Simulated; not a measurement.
## Single-point calculation of Pd

Pd (2 atoms in the cell), computed with DFT PBE, scalar-relativistic, plane waves, PAW, no spin polarisation.

The structure derives from a Materials Project entry. It belongs to a series of runs on one base structure; here: band edges of the strained film's bulk. Figures and captions count atoms from 1; the log counts them from 0 in places.

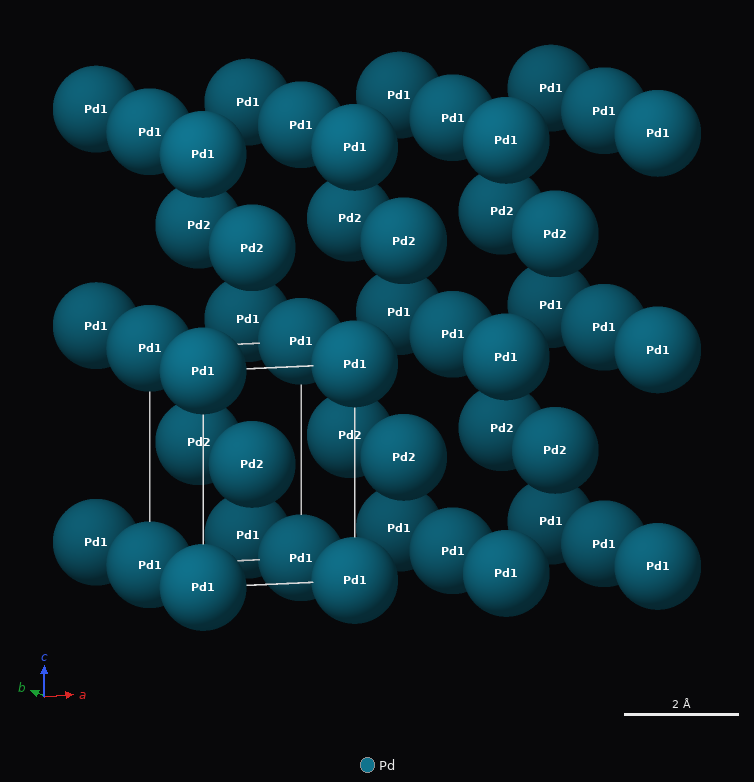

The structure as given in the input (spheres-only view of the reduced cell, repeated 3 × 2 × 2, seen slightly off an axis; atoms are numbered from 1 in the order of the input).

Input:
```yaml
crystal:
  lattice:
    - [3.8679391391, 0.0, -0.0031112079]
    - [0.0, 3.8679403904, 0.0]
    - [-1.9355916808, 0.0, 2.0276067429]
  atoms:
    - { symbol: Pd, position: [0.0, 0.0, 0.0] }
    - { symbol: Pd, position: [0.5, 0.5, 0.0] }
basis:
  ecutwfc: 420
kpoints:
  mp_grid: { grid: [9, 9, 17] }
hamiltonian:
  xc: pbe
scf:
  occupations: { method: gaussian, width: 0.1 }
output:
  forces: true
  stress: true
  eigenvalues: true
```

Run on 4 threads of Arm Neoverse N1, 54 GiB of memory available, shared host.

Command:
```bash
dft run input.yaml --threads 4 --pin off --max-ram 8192MiB --backend cpu --events-out ev --progress --plain --runs-dir out
```

What the program printed:
```
Engine: dft, aarch64-unknown-linux-gnu
Pseudopotentials: kind: paw
Pseudopotential: Pd, paw, valence charge 18, recommended cutoff 420 eV (normal), Pd.paw
Functional definition: PBE
  parameter kappa = 0.804
  parameter beta = 0.06672455060314922
  exchange = pbe_x(kappa = kappa, mu = beta*pi^2/3)
  correlation = pbe_c(beta = beta)
Crystal: 2 atoms, lattice volume = 30.312 Å³
Basis set: ecut = 420 eV, 593 PW (Γ), exchange–correlation on 54×54×40 points (8 copies of the dense FFT grid, shifted against one another)
Bands: 22, of which v1, the nominal top of the filled ones, is band 18 counted from 1 (17 counted from 0)
Symmetry: 8 space group operations
Space group: C2/m (ITA 12), of the structure as read, at distance tolerance 3.1e-5 Å
k-points: 385 of 1377
Non-local potential: Pd, projectors of the file, l = 0: 2, l = 1: 2, l = 2: 2, l = 3: 1
PAW form: soft (Blöchl's): semilocal exchange-correlation on the pseudo side does not see the compensation charge
PAW one-centre angular grid: Pd, 590 points (default); XC on 64 Gauss nodes
Initial density: superposition of atomic densities (neutral atoms: chi_scale 0, normalization atom), corrected by the library's trained network
Initial wavefunctions: pseudopotential atomic-orbital guess
Functional: x = pbe(κ = 0.804, μ = 0.2195149727645171), c = pbe(β = 0.06672455060314922)
SCF iter   1: F=—  HF=-13945.701299 eV  |F-HF|=—  |Δ(HF+E_count)|=         —  Δρ=4.11e-3  dr2=2.33e-3  ethr=1.77e-3  ⟨swp⟩=5.0  Hψ=38126  notcnv=0
preconditioner: auto → Kerker (q_TF=auto, 2.808 Å⁻¹)  [metal: Δε(μ)=0.001 eV  Ē_g=9.135 eV  σ=0.100 eV  W_gap=0.01  n_scr=14 (ndim 8)  ℏωp=30.2 eV  f_vac=0.000  D(μ)=4.96/eV (n_scr^D=90)]
SCF iter   2: F=—  HF=-13945.701249 eV  |F-HF|=—  |Δ(HF+E_count)|=   4.92e-5  Δρ=2.10e-3  dr2=5.25e-4  ethr=6.47e-6  ⟨swp⟩=1.0  Hψ=11633  notcnv=0
SCF iter   3: F=—  HF=-13945.701380 eV  |F-HF|=—  |Δ(HF+E_count)|=   1.31e-4  Δρ=3.24e-4  dr2=2.25e-5  ethr=1.46e-6  ⟨swp⟩=2.5  Hψ=11961  notcnv=0
SCF iter   4: F=—  HF=-13945.701373 eV  |F-HF|=—  |Δ(HF+E_count)|=   7.29e-6  Δρ=8.26e-5  dr2=1.26e-6  ethr=6.25e-8  ⟨swp⟩=2.5  Hψ=12019  notcnv=0
iter 5 did not close the SCF: its close was put off for the readings that it lacked (scf_convergence_deferred on its scf_iter line)
SCF iter   5: F=-13945.701373 eV  HF=-13945.701373 eV  |F-HF|=1.49e-8  |Δ(HF+E_count)|=   3.74e-7  Δρ=1.56e-5  dr2=4.81e-8  ethr=3.49e-9  ⟨swp⟩=1.8  Hψ=11053  notcnv=0
SCF iter   6: F=-13945.701373 eV  HF=-13945.701373 eV  |F-HF|=5.46e-11  |Δ(HF+E_count)|=   1.71e-8  Δρ=4.22e-6  dr2=3.41e-9  ethr=1.34e-10  ⟨swp⟩=2.0  Hψ=27003  notcnv=0
SCF 1 converged in 6 iterations: F = -13945.701373 eV  dr2 = 3.41e-9
  greatest PAW one-centre occupation: 0.999 electrons in one spin orbital (limit 2), on the Pd atom at site 1 (counted from 0), in its partial waves of l = 0
```

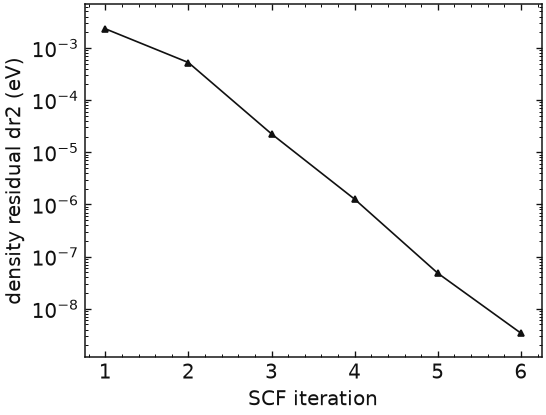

Convergence of the self-consistent field: density residual dr2 against the SCF iteration. The residual falls at every step.

```
SCF converged after 6 iterations
Free energy (F): -13945.701373 eV
Harris-Foulkes:  -13945.701373 eV  (|F-HF|=5.46e-11)
Internal energy: -13945.676566 eV  (E = F + TS)
E sigma→0 (E₀):  -13945.688969 eV
Entropy (-TS):   -0.024808 eV (-12.404 meV/atom)
Fermi energy:    19.087455 eV
--- Per-component energies (eV) ---
  E_band       = -295.099561
  E_kinetic    = 1026.775498
  E_local      = -3574.115294  (includes V_loc(G=0)·N_el)
  E_nonlocal   = 434.332519
  E_hartree    = 1449.834470
  E_xc         = -337.199958
  E_vxc        = -423.048105  (∫ρ·V_xc dr)
  E_paw        = -7500.390362  (= ΣΔE_a)
  E_vpaw       = -658.715464  (= ΣTr[D̂ρ^β])
  E_aug_tail   = 0.000443  (compensation charges beyond the density's cutoff)
  E_ewald      = -5444.913880
  E_smearing   = -0.024808  (= −TS)
  E_closure    = -0.000000  (closes the sum)
  Σ components = -13945.701373   (vs F -13945.701373, Δ=0.00e0)
--- Forces (eV/Å), atoms counted from 1 ---
  atom   1  Pd    -0.00000000     0.00000000    -0.00000000
  atom   2  Pd     0.00000000    -0.00000000    -0.00000000
  max |Σ_I F_I| component: 6.47e-29 eV/Å
--- Stress (GPa, compression-positive) ---
        2.945533      -0.000000      -0.022817
       -0.000000       2.990653      -0.000000
       -0.022819      -0.000000      -0.012789
  P = ⅓ Tr σ = 1.9745 GPa (19.745 kbar)
--- Band table (eV; the first three rows and the last of 385) ---
  k-point 0: bands = ["-64.9434", "-64.8754", "-30.8265", "-30.6394", "-30.5847", "-30.4664", "-30.4652", "-30.4573", "12.1580", "13.9290", "14.2230", "16.1029", "16.5318", "16.5323", "17.6869", "18.1387", "19.0272", "19.2211", "19.5421", "22.7542", "29.9756", "31.7444"]
  k-point 1: bands = ["-64.9415", "-64.8754", "-30.8203", "-30.6458", "-30.5850", "-30.4715", "-30.4705", "-30.4670", "12.3125", "14.0227", "14.3179", "16.0268", "16.6033", "16.6039", "17.5983", "18.1680", "18.7752", "18.8959", "19.5422", "23.3056", "29.9300", "31.5476"]
  k-point 2: bands = ["-64.9359", "-64.8754", "-30.8025", "-30.6638", "-30.5855", "-30.5040", "-30.4821", "-30.4800", "12.7578", "14.2794", "14.6004", "15.8145", "16.8145", "16.8151", "17.3646", "17.8756", "18.2527", "18.5447", "19.5426", "24.5162", "29.8053", "30.8322"]
  k-point 384: bands = ["-64.8980", "-64.8942", "-30.8215", "-30.8094", "-30.5442", "-30.5296", "-30.5120", "-30.5015", "14.1485", "14.2563", "16.0901", "16.1794", "16.6528", "16.6657", "17.8823", "18.1770", "18.6835", "18.9372", "19.9140", "21.0843", "26.9016", "27.8831"]
```

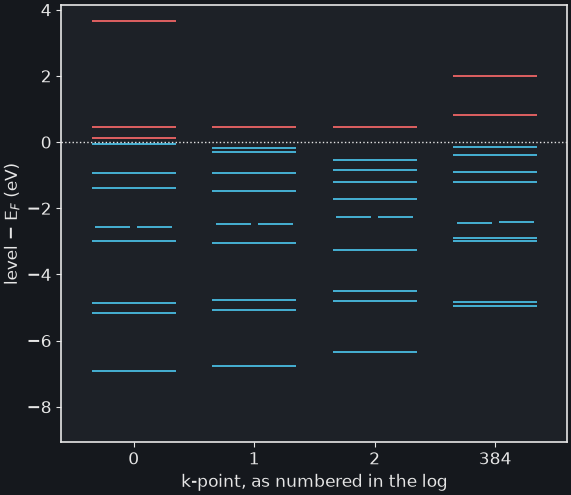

Kohn–Sham levels near the Fermi level (dotted) at the few k-points that the log prints; levels within 0.02 eV of each other stand side by side. The system is metallic on the full mesh.

Key numbers:

| quantity | value |
| --- | --- |
| outcome | converged |
| space group (tolerance 0.01 Å) | I4/mmm (139) |
| electrons treated | 36 |
| free energy | −13945.7014 eV |
| Fermi energy | 19.087 eV |
| gap on the k-point mesh | none (metallic) |
| pressure | 1.97 GPa |
| largest force (length of the vector) | under 0.001 eV/Å |
| wall time | 5.5 s (CPU time 20 s) |
| peak memory | 0.46 GiB |
